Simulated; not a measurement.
# Preparing YPO4 (I4_1/amd) as a host crystal

Aim: the runs on the perfect crystal YPO4 (I4_1/amd) that a defect calculation needs first.

Program: an electronic-structure code. Level of theory: plane-wave PAW DFT, LDA; single point of the host's primitive cell on a dense mesh, in the first sound run; inputs show where later runs differ. Results are calculated unless marked as measured.

### Step 1. The structure

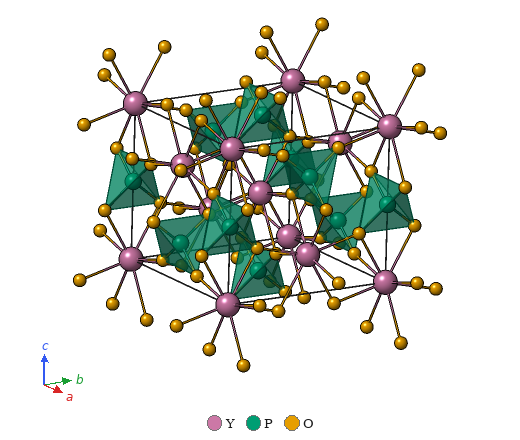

The starting structure, seen slightly off an axis (yttrium pink, phosphorus teal, oxygen orange). This picture shows the conventional cell, with its axes. Some periodic images of atoms are drawn too.

Coordinates:

```
Y P O
1.0
    -3.40600    3.40600    2.98066
     3.40600   -3.40600    2.98066
     3.40600    3.40600   -2.98066
Y P O
2 2 8
Direct
  0.00000 0.00000 0.00000
  0.75000 0.25000 0.50000
  0.25000 0.75000 0.50000
  0.50000 0.50000 0.00000
  0.16269 0.33892 0.82377
  0.08892 0.76515 0.67623
  0.08892 0.41269 0.32377
  0.51515 0.33892 0.17623
  0.66108 0.48485 0.82377
  0.58731 0.91108 0.67623
  0.23485 0.91108 0.32377
  0.66108 0.83731 0.17623
```

### Step 2. Primitive cell on a dense mesh

A dense mesh gives the host's converged energy, against which the supercell's sampling is tested.

Contents of dense/input.yaml:

```yaml
crystal:
  lattice:
    - [-3.4060016111, 3.4060016111, 2.9806601065]
    - [3.4060016111, -3.4060016111, 2.9806601065]
    - [3.4060016111, 3.4060016111, -2.9806601065]
  atoms:
    - { symbol: "Y", position: [0.0, 0.0, 0.0] }
    - { symbol: "Y", position: [0.75, 0.25, 0.5] }
    - { symbol: P, position: [0.25, 0.75, 0.5] }
    - { symbol: P, position: [0.5, 0.5, 0.0] }
    - { symbol: O, position: [0.1626924576, 0.3389202657, 0.8237721919] }
    - { symbol: O, position: [0.0889202657, 0.7651480738, 0.6762278081] }
    - { symbol: O, position: [0.0889202657, 0.4126924576, 0.3237721919] }
    - { symbol: O, position: [0.5151480738, 0.3389202657, 0.1762278081] }
    - { symbol: O, position: [0.6610797343, 0.4848519262, 0.8237721919] }
    - { symbol: O, position: [0.5873075424, 0.9110797343, 0.6762278081] }
    - { symbol: O, position: [0.2348519262, 0.9110797343, 0.3237721919] }
    - { symbol: O, position: [0.6610797343, 0.8373075424, 0.1762278081] }
basis:
  ecutwfc: 700
  xc_grid: 2
hamiltonian:
  xc: lda
kpoints:
  mp_grid: { grid: [6, 6, 6] }
scf:
  occupations: { method: fermi_dirac, width: 0.01 }
  max_iter: 80
```

Run with:

```console
$ dft run input.yaml --threads 4 --pin off --max-ram 7536MiB --backend cpu --events-out ev --progress --plain --runs-dir out
```

Numbers of over 12 decimals in the logs are rounded to 6 here.

The log of the run:

```text
Engine: dft, x86_64-unknown-linux-gnu
Pseudopotentials: kind: paw
Pseudopotential: Y, paw, valence charge 11, recommended cutoff 420 eV (normal), Y.paw
Pseudopotential: P, paw, valence charge 5, recommended cutoff 420 eV (normal), P.paw
Pseudopotential: O, paw, valence charge 6, recommended cutoff 420 eV (normal), O.paw
Functional definition: SPW92
  exchange = slater_x
  correlation = pw_c
Crystal: 12 atoms, lattice volume = 138.313 Å³
Basis set: ecut = 700 eV, 5785 PW (Γ), exchange–correlation on 100×100×100 points (8 copies of the dense FFT grid, shifted against one another)
Bands: 52, of which v1, the nominal top of the filled ones, is band 40 counted from 1 (39 counted from 0)
Symmetry: 16 space group operations
Space group: I41/amd (ITA 141), of the structure as read, at distance tolerance 5.2e-5 Å
k-points: 30 of 216
Non-local potential: Y, projectors of the file, l = 0: 3, l = 1: 2, l = 2: 2, l = 3: 1
Non-local potential: P, projectors of the file, l = 0: 2, l = 1: 2, l = 2: 2
Non-local potential: O, projectors of the file, l = 0: 2, l = 1: 2, l = 2: 1
PAW form: soft (Blöchl's): semilocal exchange-correlation on the pseudo side does not see the compensation charge
PAW frozen core: Y, regenerated for the run's functional, and the local potential with it (the file was generated under x = pbe(κ = 0.804, μ = 0.219515), c = pbe(β = 0.066725))
PAW frozen core: P, regenerated for the run's functional, and the local potential with it (the file was generated under x = pbe(κ = 0.804, μ = 0.219515), c = pbe(β = 0.066725))
PAW frozen core: O, regenerated for the run's functional, and the local potential with it (the file was generated under x = pbe(κ = 0.804, μ = 0.219515), c = pbe(β = 0.066725))
PAW one-centre angular grid: Y, 590 points (default); XC on 64 Gauss nodes
PAW one-centre angular grid: P, 110 points (default); XC on 64 Gauss nodes
PAW one-centre angular grid: O, 110 points (default); XC on 64 Gauss nodes
Initial density: superposition of atomic densities (neutral atoms: chi_scale 0, normalization atom), corrected by the library's trained network
Initial wavefunctions: pseudopotential atomic-orbital guess
Functional: x = slater, c = lda
SCF iter   1: F=—  HF=-13402.965822 eV  |F-HF|=—  |Δ(HF+E_count)|=         —  Δρ=1.54e-2  dr2=2.74e-1  ethr=1.77e-3  ⟨swp⟩=8.3  Hψ=7818  notcnv=0  defer=24
preconditioner: auto → Resta (q_TF=auto, 2.490 Å⁻¹)  ε∞=3.7  [insulator: Δε(μ)=5.775 eV  Ē_g=16.714 eV  σ=0.010 eV  W_gap=1.00  n_scr=42 (ndim 8)  ℏωp=27.5 eV  f_vac=0.031  D(μ)=0.00/eV (n_scr^D=0)  ε∞_Penn≈3.7]
SCF iter   2: F=—  HF=-13402.892334 eV  |F-HF|=—  |Δ(HF+E_count)|=   7.35e-2  Δρ=4.38e-3  dr2=9.49e-3  ethr=3.43e-4  ⟨swp⟩=2.9  Hψ=2896  notcnv=0  defer=147
SCF iter   3: F=—  HF=-13402.890315 eV  |F-HF|=—  |Δ(HF+E_count)|=   2.02e-3  Δρ=2.17e-3  dr2=3.37e-3  ethr=1.19e-5  ⟨swp⟩=3.7  Hψ=2586  notcnv=0  defer=57
automatic band count: iteration 3 solves 49 bands in place of 52: the levels show a gap, and the empty bands left out lie too high to hold charge; the band table lists the bands solved (type scf.n_extra_bands for more)
SCF iter   4: F=—  HF=-13402.889416 eV  |F-HF|=—  |Δ(HF+E_count)|=   8.99e-4  Δρ=1.86e-4  dr2=4.44e-5  ethr=4.21e-6  ⟨swp⟩=2.8  Hψ=2242  notcnv=0  defer=57
SCF iter   5: F=—  HF=-13402.889312 eV  |F-HF|=—  |Δ(HF+E_count)|=   1.04e-4  Δρ=4.08e-5  dr2=3.15e-6  ethr=5.55e-8  ⟨swp⟩=2.9  Hψ=2802  notcnv=0  defer=57
SCF iter   6: F=-13402.889312 eV  HF=-13402.889312 eV  |F-HF|=9.80e-9  |Δ(HF+E_count)|=   7.28e-8  Δρ=9.39e-6  dr2=1.25e-7  ethr=1.73e-10  ⟨swp⟩=2.0  Hψ=4239  notcnv=0
SCF 1 converged in 6 iterations: F = -13402.889312 eV  dr2 = 1.25e-7
  greatest PAW one-centre occupation: 0.993 electrons in one spin orbital (limit 2), on the Y atom at site 1 (counted from 0), in its partial waves of l = 0
SCF converged after 6 iterations
Free energy (F): -13402.889312 eV
Harris-Foulkes:  -13402.889312 eV  (|F-HF|=9.80e-9)
Internal energy: -13402.889312 eV  (E = F + TS)
E sigma→0 (E₀):  -13402.889312 eV
Fermi energy:    9.822238 eV
--- Per-component energies (eV) ---
  E_band       = -283.253942
  E_kinetic    = 2188.240623
  E_local      = -4173.733204  (includes V_loc(G=0)·N_el)
  E_nonlocal   = 572.824032
  E_hartree    = 1419.416117
  E_xc         = -1056.345357
  E_vxc        = -1278.625506  (∫ρ·V_xc dr)
  E_paw        = -7711.575406  (= ΣΔE_a)
  E_vpaw       = -430.801478  (= ΣTr[D̂ρ^β])
  E_aug_tail   = 0.001956  (compensation charges beyond the density's cutoff)
  E_ewald      = -4643.387319
  E_core_change = 1.669246  (= ΣΔE_core)
  E_smearing   = -0.000000  (= −TS)
  E_closure    = 0.000000  (closes the sum)
  Σ components = -13402.889312   (vs F -13402.889312, Δ=0.00e0)
```

It took 8.9 s on 4 threads of Intel Xeon Platinum 8375C at 2.90GHz (Ice Lake), shared host; peak memory 1 GiB.

The column dr2 measures how far the density is from self-consistency, as an energy; F and HF (Harris–Foulkes) agree once it is small.

### Step 3. Self-consistent run

This step: plane-wave PAW DFT, LDA; single point of the defect-free supercell, a test of its k-points.

System of this step: YPO4 (I4_1/amd). The cell holds 48 atoms: 8 Y, 8 P and 32 O. Cell: a = 9.052 Å, b = 9.052 Å, c = 9.634 Å, α = 57.9°, β = 57.9°, γ = 64.3°.

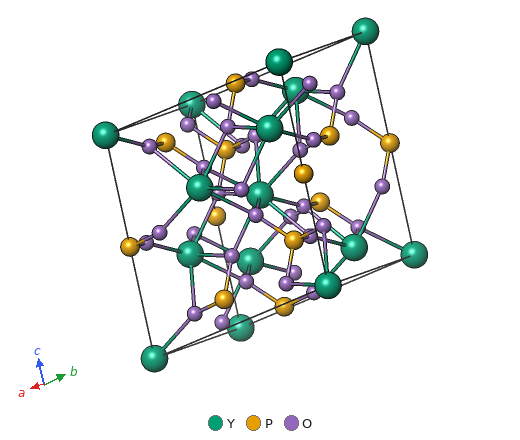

The cell of this step (yttrium teal, phosphorus orange, oxygen purple). Bonds to atoms that aren't drawn are left out. Some periodic images of atoms are drawn too.

Contents of pristine.sampling/input.yaml:

```yaml
crystal:
  lattice:
    - [0.0, 6.8120032221, 5.961320213]
    - [6.8120032221, 0.0, 5.961320213]
    - [6.8120032221, 6.8120032221, 0.0]
  atoms:
    - { symbol: "Y", position: [0.0, 0.0, 0.0] }
    - { symbol: "Y", position: [0.25, 0.25, 0.25] }
    - { symbol: "Y", position: [0.5, 0.5, 0.5] }
    - { symbol: "Y", position: [0.75, 0.75, 0.75] }
    - { symbol: "Y", position: [0.125, 0.625, 0.875] }
    - { symbol: "Y", position: [0.375, 0.875, 0.125] }
    - { symbol: "Y", position: [0.625, 0.125, 0.375] }
    - { symbol: "Y", position: [0.875, 0.375, 0.625] }
    - { symbol: P, position: [0.125, 0.625, 0.375] }
    - { symbol: P, position: [0.375, 0.875, 0.625] }
    - { symbol: P, position: [0.625, 0.125, 0.875] }
    - { symbol: P, position: [0.875, 0.375, 0.125] }
    - { symbol: P, position: [0.0, 0.0, 0.5] }
    - { symbol: P, position: [0.25, 0.25, 0.75] }
    - { symbol: P, position: [0.5, 0.5, 0.0] }
    - { symbol: P, position: [0.75, 0.75, 0.25] }
    - { symbol: O, position: [0.0813462288, 0.2575740369, 0.7424259631] }
    - { symbol: O, position: [0.3313462288, 0.5075740369, 0.9924259631] }
    - { symbol: O, position: [0.5813462288, 0.7575740369, 0.2424259631] }
    - { symbol: O, position: [0.8313462288, 0.0075740369, 0.4924259631] }
    - { symbol: O, position: [0.2063462288, 0.8825740369, 0.7936537712] }
    - { symbol: O, position: [0.4563462288, 0.1325740369, 0.0436537712] }
    - { symbol: O, position: [0.7063462288, 0.3825740369, 0.2936537712] }
    - { symbol: O, position: [0.9563462288, 0.6325740369, 0.5436537712] }
    - { symbol: O, position: [0.1325740369, 0.4563462288, 0.3674259631] }
    - { symbol: O, position: [0.3825740369, 0.7063462288, 0.6174259631] }
    - { symbol: O, position: [0.6325740369, 0.9563462288, 0.8674259631] }
    - { symbol: O, position: [0.8825740369, 0.2063462288, 0.1174259631] }
    - { symbol: O, position: [0.0075740369, 0.8313462288, 0.6686537712] }
    - { symbol: O, position: [0.2575740369, 0.0813462288, 0.9186537712] }
    - { symbol: O, position: [0.5075740369, 0.3313462288, 0.1686537712] }
    - { symbol: O, position: [0.7575740369, 0.5813462288, 0.4186537712] }
    - { symbol: O, position: [0.1686537712, 0.9924259631, 0.3313462288] }
    - { symbol: O, position: [0.4186537712, 0.2424259631, 0.5813462288] }
    - { symbol: O, position: [0.6686537712, 0.4924259631, 0.8313462288] }
    - { symbol: O, position: [0.9186537712, 0.7424259631, 0.0813462288] }
    - { symbol: O, position: [0.0436537712, 0.3674259631, 0.1325740369] }
    - { symbol: O, position: [0.2936537712, 0.6174259631, 0.3825740369] }
    - { symbol: O, position: [0.5436537712, 0.8674259631, 0.6325740369] }
    - { symbol: O, position: [0.7936537712, 0.1174259631, 0.8825740369] }
    - { symbol: O, position: [0.1174259631, 0.7936537712, 0.2063462288] }
    - { symbol: O, position: [0.3674259631, 0.0436537712, 0.4563462288] }
    - { symbol: O, position: [0.6174259631, 0.2936537712, 0.7063462288] }
    - { symbol: O, position: [0.8674259631, 0.5436537712, 0.9563462288] }
    - { symbol: O, position: [0.2424259631, 0.4186537712, 0.7575740369] }
    - { symbol: O, position: [0.4924259631, 0.6686537712, 0.0075740369] }
    - { symbol: O, position: [0.7424259631, 0.9186537712, 0.2575740369] }
    - { symbol: O, position: [0.9924259631, 0.1686537712, 0.5075740369] }
basis:
  ecutwfc: 700
  xc_grid: 2
hamiltonian:
  xc: lda
kpoints:
  mp_grid: { grid: [1, 1, 1] }
scf:
  occupations: { method: fermi_dirac, width: 0.01 }
  max_iter: 80
```

The log of the run:

```text
[...]
Crystal: 48 atoms, lattice volume = 553.251 Å³
Basis set: ecut = 700 eV, 23257 PW (Γ), exchange–correlation on 160×160×180 points (8 copies of the dense FFT grid, shifted against one another)
Bands: 208, of which v1, the nominal top of the filled ones, is band 160 counted from 1 (159 counted from 0)
Symmetry: 64 space group operations
[...]
k-points: 1
[...]
SCF iter   1: F=—  HF=-53612.174028 eV  |F-HF|=—  |Δ(HF+E_count)|=         —  Δρ=1.62e-2  dr2=1.23e0  ethr=1.77e-3  ⟨swp⟩=7.0  Hψ=1046  notcnv=0  defer=6
[...]
SCF iter   7: F=-53611.828977 eV  HF=-53611.828977 eV  |F-HF|=2.55e-10  |Δ(HF+E_count)|=   3.09e-8  Δρ=2.49e-6  dr2=3.09e-8  ethr=1.73e-10  ⟨swp⟩=3.0  Hψ=351  notcnv=0
SCF 1 converged in 7 iterations: F = -53611.828977 eV  dr2 = 3.09e-8
[...]
SCF converged after 7 iterations
Free energy (F): -53611.828977 eV
[...]
Internal energy: -53611.828977 eV  (E = F + TS)
E sigma→0 (E₀):  -53611.828977 eV
Fermi energy:    9.914726 eV
[...]
```

Wall time 5.3 s (4 threads); peak memory 1.3 GiB.

Numbers from this step:

| Item | Value |
| --- | --- |
| energy over dense mesh | -0.005661 eV/atom |

### Step 4. Defect free supercell relaxed from its symmetric sites

This cell, the one that will hold the defects, is built from the relaxed host. Its coarser k-points can move the atoms a little, so it is relaxed from the symmetric sites, as the reference for the test of stability.

This step: plane-wave PAW DFT, LDA; relaxation of the defect-free supercell from its symmetric sites.

pristine.symmetric/input.yaml, as its differences from pristine.sampling/input.yaml of step 3:

```diff
@@ -64 +64,12 @@
   max_iter: 80
+output:
+  forces: true
+relax:
+  f_tol: 0.01
+  max_steps: 60
+  escape_saddle: false
+checkpoint:
+  write: "../pristine.symmetric.run"
+  compress: false
+  write_wavefunctions: false
+  write_every: 100000
```

The log of the run:

```text
[... repeated set-up lines and file paths are left out, and long positions are rounded to six places ...]
[...]
Crystal: 48 atoms, lattice volume = 553.251 Å³
Basis set: ecut = 700 eV, 23257 PW (Γ), exchange–correlation on 160×160×180 points (8 copies of the dense FFT grid, shifted against one another)
Bands: 208, of which v1, the nominal top of the filled ones, is band 160 counted from 1 (159 counted from 0)
Symmetry: 64 space group operations
[...]
k-points: 1
[...]
SCF iter   1: F=—  HF=-53612.174030 eV  |F-HF|=—  |Δ(HF+E_count)|=         —  Δρ=1.62e-2  dr2=1.23e0  ethr=1.77e-3  ⟨swp⟩=7.0  Hψ=1046  notcnv=0  defer=6
[...]
SCF iter   6: F=-53611.828977 eV  HF=-53611.828977 eV  |F-HF|=1.93e-8  |Δ(HF+E_count)|=   9.67e-7  Δρ=1.03e-5  dr2=6.29e-7  ethr=7.81e-10  ⟨swp⟩=5.0  Hψ=630  notcnv=0
SCF 1 converged in 6 iterations: F = -53611.828977 eV  dr2 = 6.29e-7
[...]
relax step   1: F+E_penalty+E_count = -53611.82897713 eV  Δ(F+E_penalty+E_count) = +0.000e0 eV  max|allowed force component| = 2.160e-2 eV/Å  Δτ_max = 0.0000 Å  (6 SCF iters, dr2 threshold 2.50e-6 eV, accepted)
[... the SCF cycles and remarks between the steps are left out from here to the last step ...]
relax step   2: F+E_penalty+E_count = -53611.82914861 eV  Δ(F+E_penalty+E_count) = -1.715e-4 eV  max|allowed force component| = 1.177e-2 eV/Å  Δτ_max = 0.0004 Å  (4 SCF iters, accepted)
SCF iter   1: F=—  HF=-53611.828568 eV  |F-HF|=—  |Δ(HF+E_count)|=         —  Δρ=8.65e-5  dr2=3.16e-5  ethr=1.53e-7  ⟨swp⟩=2.0  Hψ=402  notcnv=0  defer=42
[...]
SCF iter   4: F=-53611.829253 eV  HF=-53611.829253 eV  |F-HF|=7.84e-9  |Δ(HF+E_count)|=   1.99e-7  Δρ=2.90e-6  dr2=2.83e-8  ethr=3.13e-11  ⟨swp⟩=3.0  Hψ=795  notcnv=0
SCF 3 converged in 4 iterations: F = -53611.829253 eV  dr2 = 2.83e-8
relax step   3: F+E_penalty+E_count = -53611.82925293 eV  Δ(F+E_penalty+E_count) = -1.043e-4 eV  max|allowed force component| = 4.685e-4 eV/Å  Δτ_max = 0.0006 Å  (4 SCF iters, accepted)
SCF converged after 4 iterations
Free energy (F): -53611.829253 eV
[...]
Internal energy: -53611.829253 eV  (E = F + TS)
E sigma→0 (E₀):  -53611.829253 eV
Fermi energy:    9.913799 eV
[...]
--- Forces (eV/Å), atoms counted from 1 ---
  atom   1  Y      0.00000000     0.00000000     0.00000000
  atom   2  Y      0.00000000    -0.00000000     0.00000000
  atom   3  Y      0.00000000     0.00000000    -0.00000000
  atom   4  Y     -0.00000000    -0.00000000    -0.00000000
  atom   5  Y      0.00000000    -0.00000000    -0.00000000
  atom   6  Y      0.00000000     0.00000000    -0.00000000
  atom   7  Y      0.00000000    -0.00000000    -0.00000000
  atom   8  Y     -0.00000000    -0.00000000     0.00000000
  atom   9  P     -0.00000000     0.00000000     0.00000000
  atom  10  P     -0.00000000     0.00000000     0.00000000
  atom  11  P     -0.00000000    -0.00000000    -0.00000000
  atom  12  P     -0.00000000     0.00000000     0.00000000
  atom  13  P     -0.00000000    -0.00000000    -0.00000000
  atom  14  P     -0.00000000    -0.00000000     0.00000000
  atom  15  P     -0.00000000    -0.00000000    -0.00000000
  atom  16  P     -0.00000000     0.00000000     0.00000000
  atom  17  O     -0.00000000    -0.00038435    -0.00046854
  atom  18  O     -0.00000000    -0.00038435    -0.00046854
  atom  19  O     -0.00000000    -0.00038435    -0.00046854
  atom  20  O     -0.00000000    -0.00038435    -0.00046854
  atom  21  O      0.00038435    -0.00000000    -0.00046854
  atom  22  O      0.00038435     0.00000000    -0.00046854
  atom  23  O      0.00038435     0.00000000    -0.00046854
  atom  24  O      0.00038435    -0.00000000    -0.00046854
  atom  25  O     -0.00038435    -0.00000000    -0.00046854
  atom  26  O     -0.00038435     0.00000000    -0.00046854
  atom  27  O     -0.00038435     0.00000000    -0.00046854
  atom  28  O     -0.00038435     0.00000000    -0.00046854
  atom  29  O     -0.00000000     0.00038435    -0.00046854
  atom  30  O     -0.00000000     0.00038435    -0.00046854
  atom  31  O      0.00000000     0.00038435    -0.00046854
  atom  32  O     -0.00000000     0.00038435    -0.00046854
  atom  33  O     -0.00038435    -0.00000000     0.00046854
  atom  34  O     -0.00038435     0.00000000     0.00046854
  atom  35  O     -0.00038435     0.00000000     0.00046854
  atom  36  O     -0.00038435    -0.00000000     0.00046854
  atom  37  O     -0.00000000     0.00038435     0.00046854
  atom  38  O     -0.00000000     0.00038435     0.00046854
  atom  39  O     -0.00000000     0.00038435     0.00046854
  atom  40  O     -0.00000000     0.00038435     0.00046854
  atom  41  O      0.00000000    -0.00038435     0.00046854
  atom  42  O      0.00000000    -0.00038435     0.00046854
  atom  43  O     -0.00000000    -0.00038435     0.00046854
  atom  44  O     -0.00000000    -0.00038435     0.00046854
  atom  45  O      0.00038435     0.00000000     0.00046854
  atom  46  O      0.00038435     0.00000000     0.00046854
  atom  47  O      0.00038435     0.00000000     0.00046854
  atom  48  O      0.00038435     0.00000000     0.00046854
  max |Σ_I F_I| component: 1.46e-18 eV/Å
--- Relaxed structure (3 steps of the walk, 3 accepted, 0 SCFs on fresh bases) ---
  F+E_penalty+E_count = -53611.82925293 eV   max|allowed force component| = 4.685e-4 eV/Å
  atoms:
    - { symbol: Y, position: [0, 0, 0] }
    - { symbol: Y, position: [0.250000, 0.250000, 0.250000] }
    - { symbol: Y, position: [0.500000, 0.500000, 0.500000] }
    - { symbol: Y, position: [0.750000, 0.750000, 0.750000] }
    - { symbol: Y, position: [0.125, 0.625000, 0.875000] }
    - { symbol: Y, position: [0.375000, 0.875000, 0.125] }
    - { symbol: Y, position: [0.625000, 0.125000, 0.375000] }
    - { symbol: Y, position: [0.875000, 0.375000, 0.625000] }
    - { symbol: P, position: [0.125000, 0.625000, 0.375000] }
    - { symbol: P, position: [0.375000, 0.875000, 0.625000] }
    - { symbol: P, position: [0.625000, 0.125, 0.875000] }
    - { symbol: P, position: [0.875000, 0.375000, 0.125] }
    - { symbol: P, position: [0, 0, 0.500000] }
    - { symbol: P, position: [0.250000, 0.250000, 0.750000] }
    - { symbol: P, position: [0.500000, 0.500000, 0.0] }
    - { symbol: P, position: [0.750000, 0.750000, 0.25] }
    - { symbol: O, position: [0.081356, 0.257467, 0.742533] }
    - { symbol: O, position: [0.331356, 0.507467, 0.992533] }
    - { symbol: O, position: [0.581356, 0.757467, 0.242533] }
    - { symbol: O, position: [0.831356, 0.007467, 0.492533] }
    - { symbol: O, position: [0.206356, 0.882467, 0.793644] }
    - { symbol: O, position: [0.456356, 0.132467, 0.043644] }
    - { symbol: O, position: [0.706356, 0.382467, 0.293644] }
    - { symbol: O, position: [0.956356, 0.632467, 0.543644] }
    - { symbol: O, position: [0.132467, 0.456356, 0.367533] }
    - { symbol: O, position: [0.382467, 0.706356, 0.617533] }
    - { symbol: O, position: [0.632467, 0.956356, 0.867533] }
    - { symbol: O, position: [0.882467, 0.206356, 0.117533] }
    - { symbol: O, position: [0.007467, 0.831356, 0.668644] }
    - { symbol: O, position: [0.257467, 0.081356, 0.918644] }
    - { symbol: O, position: [0.507467, 0.331356, 0.168644] }
    - { symbol: O, position: [0.757467, 0.581356, 0.418644] }
    - { symbol: O, position: [0.168644, 0.992533, 0.331356] }
    - { symbol: O, position: [0.418644, 0.242533, 0.581356] }
    - { symbol: O, position: [0.668644, 0.492533, 0.831356] }
    - { symbol: O, position: [0.918644, 0.742533, 0.081356] }
    - { symbol: O, position: [0.043644, 0.367533, 0.132467] }
    - { symbol: O, position: [0.293644, 0.617533, 0.382467] }
    - { symbol: O, position: [0.543644, 0.867533, 0.632467] }
    - { symbol: O, position: [0.793644, 0.117533, 0.882467] }
    - { symbol: O, position: [0.117533, 0.793644, 0.206356] }
    - { symbol: O, position: [0.367533, 0.043644, 0.456356] }
    - { symbol: O, position: [0.617533, 0.293644, 0.706356] }
    - { symbol: O, position: [0.867533, 0.543644, 0.956356] }
    - { symbol: O, position: [0.242533, 0.418644, 0.757467] }
    - { symbol: O, position: [0.492533, 0.668644, 0.007467] }
    - { symbol: O, position: [0.742533, 0.918644, 0.257467] }
    - { symbol: O, position: [0.992533, 0.168644, 0.507467] }
```

Wall time 9.3 s (4 threads); peak memory 1.3 GiB.

Hardly anything moved in the relaxation; the energy changed by under 0.2 meV an atom.

[end of part 1 of 2]

[Logs are printed without paths, hosts, clocks, repeated set-up lines and the standing remarks that a program may print on its own settings, such as how far it seeks lower states.]

[Hosts, paths, dates, database ids (printed as entryN), source tags and the programs' standing remarks are cut or masked in the printed files.]

[Runs of the host that timed out are not shown.]

[For some hosts the program warned that the k-mesh of the response run may be too coarse for force constants and the static dielectric constant; such warnings are not always shown.]
